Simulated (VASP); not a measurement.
# Magnetic order in a calculation of ZnCr₂Se₄

ZnCr₂Se₄ in the cubic space group Fd3̄m. Collinear spins, PBE+U in VASP. Arrows show the moments; their direction in space is only a way to draw them. Other atoms are drawn small. Thin lines mark a cell that repeats in the calculation.

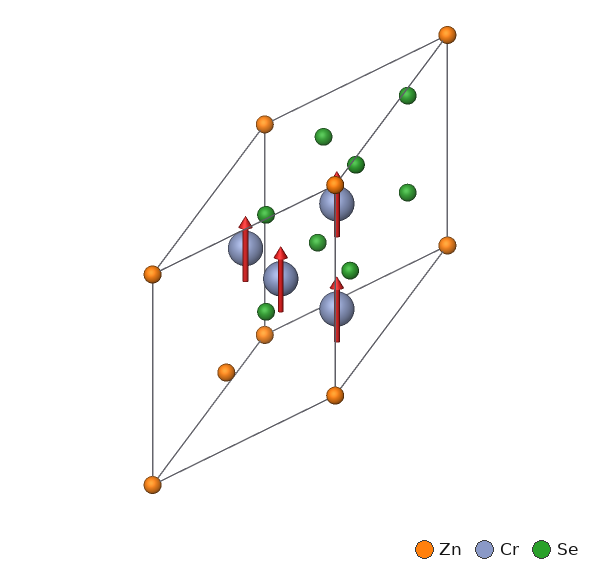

The Cr atoms carry 3.19 μB each, as VASP attributes them to the atoms. Weaker moments, up to 0.13 μB on Se, have no arrow. All Cr moments point the same way: the order is ferromagnetic. One run doesn't tell whether another order has a lower energy.

The run (VASP, SCF, PBE+U, spin-polarised, ZnCr2Se4, 14 atoms, k-mesh 6×6×6, cutoff 350 eV) took 2.2 min on 4 MPI ranks of Intel Xeon Platinum 8375C at 2.90GHz (Ice Lake), shared host.
